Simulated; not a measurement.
# ZnAg: a listed cell, distorted in several ways

How do energy, forces, pressure and gap of ZnAg change under moves of single atoms, random distortions, further strains and shifts, distortions that keep the symmetry? Each case is one self-consistent run.

Computed with an electronic-structure code (DFT PBEsol, scalar-relativistic, plane waves, PAW, unless a step's input says otherwise).

2 further runs of the same task are left out: 2 that didn't finish.

**1. The structure to begin with**

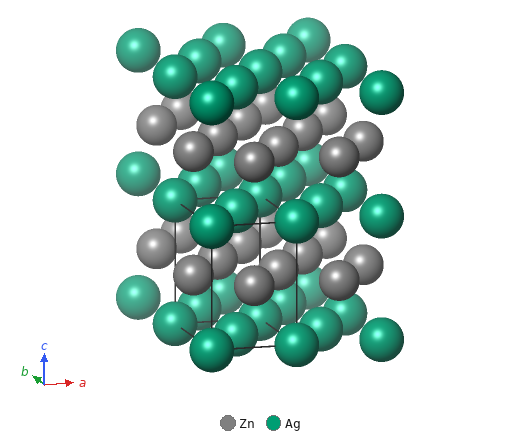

Start, viewed slightly off an axis; zinc grey, silver teal. 2×2×2 cells are drawn. Atoms on the faces are drawn again on the opposite ones. The cell drawn here is the conventional one.

Coordinates:

```cif
data_structure
_symmetry_space_group_name_H-M 'P 1'
_symmetry_Int_Tables_number 1
_cell_length_a 2.7737
_cell_length_b 2.7737
_cell_length_c 4.4292
_cell_angle_alpha 90.000
_cell_angle_beta 90.000
_cell_angle_gamma 112.011
_cell_volume 31.59
loop_
_atom_site_label
_atom_site_type_symbol
_atom_site_fract_x
_atom_site_fract_y
_atom_site_fract_z
_atom_site_occupancy
Zn1 Zn 0.50000 0.50000 0.50000 1
Ag1 Ag 0.00000 0.00000 0.00000 1
```

The structure comes from the Materials Project (structure only).

**2. A change within the space group**

What differs from the listed cell: strain xx, yy, zz, yz, xz, xy = +3.9, +0.9, +0.9, +0.0, +0.0, +0.0 %.

input.yaml reads:

```yaml
crystal:
  lattice:
    - [1.6119350095, -2.3213446612, 0.0]
    - [1.6119350095, 2.3213446612, 0.0]
    - [0.0, 0.0, 4.4706628846]
  atoms:
    - { symbol: Zn, position: [0.5, 0.5, 0.5] }
    - { symbol: Ag, position: [0.0, 0.0, 0.0] }
basis:
  ecutwfc: 420
kpoints:
  mp_grid: { grid: [16, 16, 10] }
hamiltonian:
  xc: pbesol
scf:
  occupations: { method: gaussian, width: 0.1 }
output:
  forces: true
  stress: true
  eigenvalues: true
```

Started as:

```sh
> dft run input.yaml --threads 1 --pin off --max-ram 1331MiB --backend cpu --events-out ev --progress --plain --runs-dir out
```

The log of the run, shortened:

```text
Warning: RAYON_NUM_THREADS=1 ignored (pool sized by the plan → 1); use --threads N
[...]
Pseudopotentials: kind: paw
Pseudopotential: Zn, paw, valence charge 12, recommended cutoff 420 eV (normal), Zn.paw
Pseudopotential: Ag, paw, valence charge 19, recommended cutoff 420 eV (normal), Ag.paw
Functional definition: PBEsol
[...]
Crystal: 2 atoms, lattice volume = 33.457 Å³
Basis set: ecut = 420 eV, 645 PW (Γ), exchange–correlation on 40×40×60 points (8 copies of the dense FFT grid, shifted against one another)
Bands: 20, of which v1, the nominal top of the filled ones, is band 16 counted from 1 (15 counted from 0)
Symmetry: 8 space group operations
Space group: Cmmm (ITA 65), of the structure as read, at distance tolerance 3.2e-5 Å
k-points: 438 of 2560
[...]
SCF iter   1: F=—  HF=-10803.140905 eV  |F-HF|=—  |Δ(HF+E_count)|=         —  Δρ=7.38e-3  dr2=1.52e-2  ethr=1.77e-3  ⟨swp⟩=5.1  Hψ=36620  notcnv=0
[...]
SCF iter   7: F=-10803.137366 eV  HF=-10803.137366 eV  |F-HF|=1.86e-10  |Δ(HF+E_count)|=   1.18e-8  Δρ=4.43e-6  dr2=2.10e-9  ethr=3.23e-10  ⟨swp⟩=5.2  Hψ=32773  notcnv=0
[...]
SCF converged after 7 iterations
Free energy (F): -10803.137366 eV
[...]
E sigma→0 (E₀):  -10803.136458 eV
Entropy (-TS):   -0.001817 eV (-0.908 meV/atom)
Fermi energy:    13.637262 eV
[...]
--- Forces (eV/Å), atoms counted from 1 ---
  atom   1  Zn     0.00000000    -0.00000000     0.00000000
  atom   2  Ag     0.00000000     0.00000000     0.00000000
[...]
--- Stress (GPa, compression-positive) ---
       -7.111071      -0.000000       0.000000
       -0.000000      -7.035735      -0.000000
        0.000000      -0.000000      -7.859799
  P = ⅓ Tr σ = -7.3355 GPa (-73.355 kbar)
--- Band table (eV; the first three rows and the last of 438) ---
  k-point 0: bands = ["-78.6067", "-42.1363", "-42.0489", "-41.9961", "4.6157", "5.9734", "6.1383", "6.4561", "6.5394", "6.7040", "7.8680", "8.1291", "9.5276", "9.6714", "9.7960", "12.4619", "15.6057", "25.1923", "25.8884", "29.7128"]
[...]
```

Wall time 26 s (1 thread of an x86-64 CPU, shared host); peak memory 0.53 GiB.

**3. Random moves and strain, cell strained**

What differs from the listed cell: strain xx, yy, zz, yz, xz, xy = +1.9, +2.8, +2.5, -0.2, +0.2, -0.5 %; atoms moved by 0.06 Å root mean square, at most 0.06 Å.

input.yaml reads:

```yaml
crystal:
  lattice:
    - [1.5917964405, -2.3709300317, 0.0065153883]
    - [1.5687996239, 2.3554217095, -0.0012115421]
    - [0.0075738664, -0.0074409916, 4.5414851792]
  atoms:
    - { symbol: Zn, position: [0.5005300149, 0.5183759632, 0.5073377318] }
    - { symbol: Ag, position: [-0.0005300149, -0.0183759632, -0.0073377318] }
basis:
  ecutwfc: 420
kpoints:
  mp_grid: { grid: [14, 14, 8] }
hamiltonian:
  xc: pbesol
scf:
  occupations: { method: gaussian, width: 0.1 }
output:
  forces: true
  stress: true
  eigenvalues: true
```

Started as:

```sh
> dft run input.yaml --threads 1 --pin off --max-ram 1331MiB --backend cpu --events-out ev --progress --plain --runs-dir out
```

The log of the run, shortened:

```text
Warning: RAYON_NUM_THREADS=1 ignored (pool sized by the plan → 1); use --threads N
[...]
Pseudopotentials: kind: paw
Pseudopotential: Zn, paw, valence charge 12, recommended cutoff 420 eV (normal), Zn.paw
Pseudopotential: Ag, paw, valence charge 19, recommended cutoff 420 eV (normal), Ag.paw
Functional definition: PBEsol
[...]
Crystal: 2 atoms, lattice volume = 33.920 Å³
Basis set: ecut = 420 eV, 661 PW (Γ), exchange–correlation on 40×40×64 points (8 copies of the dense FFT grid, shifted against one another)
Bands: 20, of which v1, the nominal top of the filled ones, is band 16 counted from 1 (15 counted from 0)
Symmetry: 1 space group operations
Space group: P1 (ITA 1), of the structure as read, at distance tolerance 3.2e-5 Å
k-points: 788 of 1568 (time reversal used)
[...]
SCF iter   1: F=—  HF=-10803.104518 eV  |F-HF|=—  |Δ(HF+E_count)|=         —  Δρ=7.39e-3  dr2=1.55e-2  ethr=1.77e-3  ⟨swp⟩=5.1  Hψ=66112  notcnv=0
[...]
SCF iter   6: F=-10803.100847 eV  HF=-10803.100847 eV  |F-HF|=5.72e-9  |Δ(HF+E_count)|=   1.08e-7  Δρ=1.62e-5  dr2=5.02e-8  ethr=3.23e-10  ⟨swp⟩=6.1  Hψ=69877  notcnv=0
[...]
SCF converged after 6 iterations
Free energy (F): -10803.100847 eV
[...]
E sigma→0 (E₀):  -10803.099597 eV
Entropy (-TS):   -0.002499 eV (-1.249 meV/atom)
Fermi energy:    13.375028 eV
[...]
--- Forces (eV/Å), atoms counted from 1 ---
  atom   1  Zn    -0.08901436     0.03061348    -0.22655452
  atom   2  Ag     0.08901419    -0.03061591     0.22663886
[...]
--- Stress (GPa, compression-positive) ---
       -7.918960       0.511867       0.126503
        0.511867      -7.420458      -0.063926
        0.126503      -0.063926      -8.542553
  P = ⅓ Tr σ = -7.9607 GPa (-79.607 kbar)
--- Band table (eV; the first three rows and the last of 788) ---
  k-point 0: bands = ["-78.8260", "-42.3583", "-42.2685", "-42.2169", "4.4585", "5.7617", "5.9584", "6.2444", "6.2717", "6.4685", "7.6066", "8.0355", "9.1708", "9.4416", "9.5703", "12.1335", "15.0737", "25.2951", "26.1038", "29.7617"]
[...]
```

It took 74 s on 1 thread of an x86-64 CPU, shared host; peak memory 0.8 GiB.

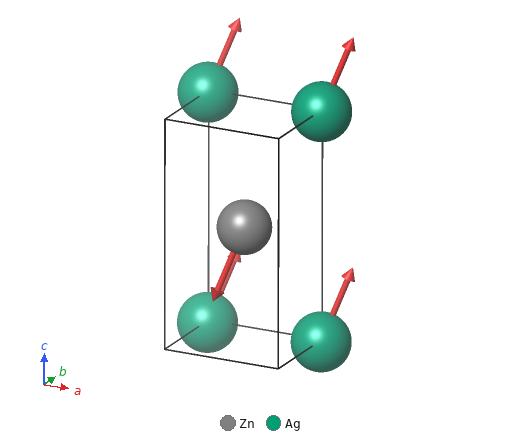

The distorted cell with the forces as red arrows; the longest stands for 0.25 eV/Å.

**4. A change within the space group**

Against the listed cell: strain xx, yy, zz, yz, xz, xy = -4.1, -2.6, -2.6, +0.0, +0.0, +0.0 %.

input.yaml reads:

```yaml
crystal:
  lattice:
    - [1.4869069159, -2.2388320833, 0.0]
    - [1.4869069159, 2.2388320833, 0.0]
    - [0.0, 0.0, 4.314047729]
  atoms:
    - { symbol: Zn, position: [0.5, 0.5, 0.5] }
    - { symbol: Ag, position: [0.0, 0.0, 0.0] }
basis:
  ecutwfc: 420
kpoints:
  mp_grid: { grid: [16, 16, 10] }
hamiltonian:
  xc: pbesol
scf:
  occupations: { method: gaussian, width: 0.1 }
output:
  forces: true
  stress: true
  eigenvalues: true
```

Started as:

```sh
> dft run input.yaml --threads 1 --pin off --max-ram 1331MiB --backend cpu --events-out ev --progress --plain --runs-dir out
```

The log of the run, shortened:

```text
Warning: RAYON_NUM_THREADS=1 ignored (pool sized by the plan → 1); use --threads N
[...]
Pseudopotentials: kind: paw
Pseudopotential: Zn, paw, valence charge 12, recommended cutoff 420 eV (normal), Zn.paw
Pseudopotential: Ag, paw, valence charge 19, recommended cutoff 420 eV (normal), Ag.paw
Functional definition: PBEsol
[...]
Crystal: 2 atoms, lattice volume = 28.722 Å³
Basis set: ecut = 420 eV, 569 PW (Γ), exchange–correlation on 36×36×60 points (8 copies of the dense FFT grid, shifted against one another)
Bands: 20, of which v1, the nominal top of the filled ones, is band 16 counted from 1 (15 counted from 0)
Symmetry: 8 space group operations
Space group: Cmmm (ITA 65), of the structure as read, at distance tolerance 3.1e-5 Å
k-points: 438 of 2560
[...]
SCF iter   1: F=—  HF=-10803.145441 eV  |F-HF|=—  |Δ(HF+E_count)|=         —  Δρ=7.80e-3  dr2=1.40e-2  ethr=1.77e-3  ⟨swp⟩=5.0  Hψ=36475  notcnv=0
[...]
SCF iter   7: F=-10803.142032 eV  HF=-10803.142032 eV  |F-HF|=1.02e-10  |Δ(HF+E_count)|=   9.16e-8  Δρ=2.83e-6  dr2=6.00e-10  ethr=3.23e-10  ⟨swp⟩=5.4  Hψ=33684  notcnv=0
[...]
SCF converged after 7 iterations
Free energy (F): -10803.142032 eV
[...]
E sigma→0 (E₀):  -10803.140953 eV
Entropy (-TS):   -0.002158 eV (-1.079 meV/atom)
Fermi energy:    16.693708 eV
[...]
--- Forces (eV/Å), atoms counted from 1 ---
  atom   1  Zn    -0.00000000    -0.00000000     0.00000000
  atom   2  Ag     0.00000000     0.00000000     0.00000000
[...]
--- Stress (GPa, compression-positive) ---
       10.427955      -0.000000      -0.000000
       -0.000000       9.235822       0.000000
       -0.000000       0.000000       8.674717
  P = ⅓ Tr σ = 9.4462 GPa (94.462 kbar)
--- Band table (eV; the first three rows and the last of 438) ---
  k-point 0: bands = ["-76.0239", "-39.5643", "-39.4254", "-39.3534", "6.4493", "8.3771", "8.8207", "9.1666", "9.1875", "9.5240", "10.1885", "10.5875", "12.0266", "12.5199", "12.6034", "14.8287", "19.0027", "30.2633", "30.2649", "34.8329"]
[...]
```

Wall time 25 s (1 thread of an x86-64 CPU, shared host); peak memory 0.5 GiB.

**5. A single atom displaced**

The change: atom 2 (Ag) moved by 0.38 Å.

input.yaml reads:

```yaml
crystal:
  lattice:
    - [1.55083222, -2.29968166, 0.0]
    - [1.55083222, 2.29968166, 0.0]
    - [0.0, 0.0, 4.42916164]
  atoms:
    - { symbol: Zn, position: [0.5, 0.5, 0.5] }
    - { symbol: Ag, position: [-0.081533024, 0.081533024, 0.0] }
basis:
  ecutwfc: 420
kpoints:
  mp_grid: { grid: [14, 14, 8] }
hamiltonian:
  xc: pbesol
scf:
  occupations: { method: gaussian, width: 0.1 }
output:
  forces: true
  stress: true
  eigenvalues: true
```

Started as:

```sh
> dft run input.yaml --threads 1 --pin off --max-ram 1331MiB --backend cpu --events-out ev --progress --plain --runs-dir out
```

The log of the run, shortened:

```text
Warning: RAYON_NUM_THREADS=1 ignored (pool sized by the plan → 1); use --threads N
[...]
Pseudopotentials: kind: paw
Pseudopotential: Zn, paw, valence charge 12, recommended cutoff 420 eV (normal), Zn.paw
Pseudopotential: Ag, paw, valence charge 19, recommended cutoff 420 eV (normal), Ag.paw
Functional definition: PBEsol
[...]
Crystal: 2 atoms, lattice volume = 31.593 Å³
Basis set: ecut = 420 eV, 617 PW (Γ), exchange–correlation on 40×40×60 points (8 copies of the dense FFT grid, shifted against one another)
Bands: 20, of which v1, the nominal top of the filled ones, is band 16 counted from 1 (15 counted from 0)
Symmetry: 4 space group operations
Space group: Amm2 (ITA 38), of the structure as read, at distance tolerance 3.2e-5 Å
k-points: 285 of 1568 (time reversal used)
[...]
SCF iter   1: F=—  HF=-10803.217281 eV  |F-HF|=—  |Δ(HF+E_count)|=         —  Δρ=7.72e-3  dr2=1.50e-2  ethr=1.77e-3  ⟨swp⟩=5.1  Hψ=23555  notcnv=0
[...]
SCF iter   7: F=-10803.213713 eV  HF=-10803.213713 eV  |F-HF|=7.64e-11  |Δ(HF+E_count)|=   3.10e-8  Δρ=4.75e-6  dr2=2.29e-9  ethr=3.23e-10  ⟨swp⟩=5.4  Hψ=21859  notcnv=0
[...]
SCF converged after 7 iterations
Free energy (F): -10803.213713 eV
[...]
E sigma→0 (E₀):  -10803.212711 eV
Entropy (-TS):   -0.002004 eV (-1.002 meV/atom)
Fermi energy:    14.686086 eV
[...]
--- Forces (eV/Å), atoms counted from 1 ---
  atom   1  Zn    -0.00000000    -0.07872802    -0.00000000
  atom   2  Ag     0.00000000     0.07873010     0.00000000
[...]
--- Stress (GPa, compression-positive) ---
       -3.171396      -0.000000       0.000000
       -0.000000      -0.558838      -0.000000
        0.000000      -0.000000      -4.369929
  P = ⅓ Tr σ = -2.7001 GPa (-27.001 kbar)
--- Band table (eV; the first three rows and the last of 285) ---
  k-point 0: bands = ["-77.6927", "-41.2245", "-41.1143", "-41.0675", "5.2635", "6.8570", "7.1280", "7.4950", "7.5318", "7.7128", "8.6409", "9.0131", "10.3499", "10.6451", "10.7751", "13.2528", "16.7329", "27.4274", "27.8678", "31.3928"]
[...]
```

It took 27 s on 1 thread of an x86-64 CPU, shared host; peak memory 0.49 GiB.

**6. A single atom displaced**

What differs from the listed cell: atom 1 (Zn) moved by 0.38 Å.

Changes to input.yaml since step 5:

```diff
@@ -6,4 +6,4 @@
   atoms:
-    - { symbol: Zn, position: [0.5, 0.5, 0.5] }
-    - { symbol: Ag, position: [-0.081533024, 0.081533024, 0.0] }
+    - { symbol: Zn, position: [0.6209028273, 0.6209028273, 0.5] }
+    - { symbol: Ag, position: [0.0, 0.0, 0.0] }
 basis:
@@ -20 +20,6 @@
   eigenvalues: true
+  populations: true
+  write_density: true
+  write_potential: true
+  elf: true
+  volumetric_format: npy
```

Started as:

```sh
> dft run input.yaml --threads 1 --pin off --max-ram 1331MiB --backend cpu --events-out ev --progress --plain --runs-dir out
```

The log of the run, shortened:

```text
Warning: RAYON_NUM_THREADS=1 ignored (pool sized by the plan → 1); use --threads N
[...]
Pseudopotentials: kind: paw
Pseudopotential: Zn, paw, valence charge 12, recommended cutoff 420 eV (normal), Zn.paw
Pseudopotential: Ag, paw, valence charge 19, recommended cutoff 420 eV (normal), Ag.paw
Functional definition: PBEsol
[...]
Crystal: 2 atoms, lattice volume = 31.593 Å³
Basis set: ecut = 420 eV, 617 PW (Γ), exchange–correlation on 40×40×60 points (8 copies of the dense FFT grid, shifted against one another)
Bands: 20, of which v1, the nominal top of the filled ones, is band 16 counted from 1 (15 counted from 0)
Symmetry: 4 space group operations
Space group: Amm2 (ITA 38), of the structure as read, at distance tolerance 3.2e-5 Å
k-points: 285 of 1568 (time reversal used)
[...]
SCF converged after 7 iterations
Free energy (F): -10803.043049 eV
[...]
E sigma→0 (E₀):  -10803.042001 eV
Entropy (-TS):   -0.002095 eV (-1.048 meV/atom)
Fermi energy:    14.717923 eV
[...]
--- Forces (eV/Å), atoms counted from 1 ---
  atom   1  Zn    -0.78365875     0.00000000     0.00000000
  atom   2  Ag     0.78365847    -0.00000000    -0.00000000
[...]
--- Stress (GPa, compression-positive) ---
       -1.336679      -0.000000       0.000000
       -0.000000      -1.639926      -0.000000
        0.000000      -0.000000       4.145334
  P = ⅓ Tr σ = 0.3896 GPa (3.896 kbar)
--- Band table (eV; the first three rows and the last of 285) ---
  k-point 0: bands = ["-77.7244", "-41.2840", "-41.1419", "-41.0842", "5.2656", "6.8887", "7.1285", "7.4720", "7.4758", "7.6957", "8.4785", "8.9965", "10.3519", "10.5274", "10.7459", "13.2961", "16.7597", "27.7840", "28.0231", "30.8825"]
[...]
--- Löwdin populations: 2 sites ---
  site symbol       q [e]
     0     Zn     11.3341
     1     Ag     19.0136
  spilling = 0.021040 (of n_electrons = 31.000000)
```

It took 34 s on 1 thread of an x86-64 CPU, shared host; peak memory 0.48 GiB.

Per atom:

| atom | Löwdin electrons |
| --- | --- |
| Zn1 | 11.33 |
| Ag2 | 19.01 |

The Löwdin counts miss 0.65 of the 31 electrons, which the atomic orbitals do not span, so they are no charges.

The maps below are laid out on this run's own conventional cell (a, b, c = 4.429, 4.599, 3.102 Å).

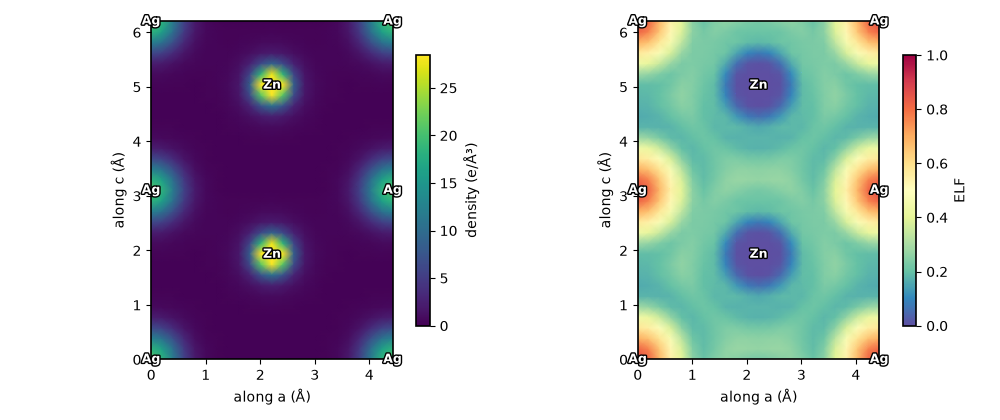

Density (left) and ELF (right) in a lattice plane of the grid's cell (edges 4.43 and 3.10 Å, at 0.000 of the third edge), which holds Zn and Ag. Only atoms in the plane are labelled; the density scale stops at 28.45 e/Å³. Both are smooth fields of the valence electrons: close to the nuclei they are not physical.

**7. A change within a subgroup**

Against the listed cell: strain xx, yy, zz, yz, xz, xy = +0.5, -0.5, +3.0, +0.0, +0.0, +0.0 %; atoms moved by 0.15 Å root mean square, at most 0.15 Å.

input.yaml reads:

```yaml
crystal:
  lattice:
    - [1.5586949394, -2.2871024013, 0.0]
    - [1.5586949394, 2.2871024013, 0.0]
    - [0.0, 0.0, 4.5611506569]
  atoms:
    - { symbol: Zn, position: [0.4516388691, 0.4516388691, 0.5] }
    - { symbol: Ag, position: [0.0483611309, 0.0483611309, 0.0] }
basis:
  ecutwfc: 420
kpoints:
  mp_grid: { grid: [16, 16, 10] }
hamiltonian:
  xc: pbesol
scf:
  occupations: { method: gaussian, width: 0.1 }
output:
  forces: true
  stress: true
  eigenvalues: true
```

Started as:

```sh
> dft run input.yaml --threads 1 --pin off --max-ram 1331MiB --backend cpu --events-out ev --progress --plain --runs-dir out
```

The log of the run, shortened:

```text
Warning: RAYON_NUM_THREADS=1 ignored (pool sized by the plan → 1); use --threads N
[...]
Pseudopotentials: kind: paw
Pseudopotential: Zn, paw, valence charge 12, recommended cutoff 420 eV (normal), Zn.paw
Pseudopotential: Ag, paw, valence charge 19, recommended cutoff 420 eV (normal), Ag.paw
Functional definition: PBEsol
[...]
Crystal: 2 atoms, lattice volume = 32.520 Å³
Basis set: ecut = 420 eV, 629 PW (Γ), exchange–correlation on 40×40×64 points (8 copies of the dense FFT grid, shifted against one another)
Bands: 20, of which v1, the nominal top of the filled ones, is band 16 counted from 1 (15 counted from 0)
Symmetry: 4 space group operations
Space group: Amm2 (ITA 38), of the structure as read, at distance tolerance 3.2e-5 Å
k-points: 438 of 2560 (time reversal used)
[...]
SCF converged after 7 iterations
Free energy (F): -10803.091732 eV
[...]
E sigma→0 (E₀):  -10803.090766 eV
Entropy (-TS):   -0.001931 eV (-0.966 meV/atom)
Fermi energy:    14.148116 eV
[...]
--- Forces (eV/Å), atoms counted from 1 ---
  atom   1  Zn     0.46105140    -0.00000000    -0.00000000
  atom   2  Ag    -0.46105397     0.00000000     0.00000000
[...]
--- Stress (GPa, compression-positive) ---
       -3.995153      -0.000000       0.000000
       -0.000000      -2.760326      -0.000000
        0.000000      -0.000000      -3.924629
  P = ⅓ Tr σ = -3.5600 GPa (-35.600 kbar)
--- Band table (eV; the first three rows and the last of 438) ---
  k-point 0: bands = ["-78.1626", "-41.6989", "-41.5838", "-41.5362", "4.9260", "6.4107", "6.6017", "7.0030", "7.0043", "7.1983", "8.0345", "8.5021", "9.9403", "10.1169", "10.3231", "12.5912", "15.6579", "27.1322", "27.4838", "30.5598"]
[...]
```

Run time: 52 s. Hardware: 1 thread of an x86-64 CPU, shared host; peak memory 0.59 GiB.

**8. Results**

```
step                                    case  energy (meV/atom)  pressure (GPa)  largest force (eV/Å)  gap on the mesh (eV)
   2         a change within the space group               +0.0            -7.3                  0.00                  0.00
   3  random moves and strain, cell strained             +18.4*            -8.0                  0.25                  0.00
   4         a change within the space group               -2.2             9.4                  0.00                  0.00
   5                 a single atom displaced             -38.1*            -2.7                  0.08                  0.00
   6                 a single atom displaced             +47.2*             0.4                  0.78                  0.00
   7              a change within a subgroup              +22.8            -3.6                  0.46                  0.00
```

Energies are counted from step 2, with the smearing taken to zero; a star marks another k mesh, which can shift energies by itself, so starred rows don't rank against the others. A gap of 0.00 means none on the mesh at this level.

In words: Among the distorted cells of the listed formula and level the largest force, 0.78 eV/Å, comes in step 6, shared by 2 atoms. The pressure is 9.4 GPa in the smallest cell and -8.0 GPa in the largest; between them shape and moved atoms count too. The distorted cells of the listed formula and level show no gap on the mesh.
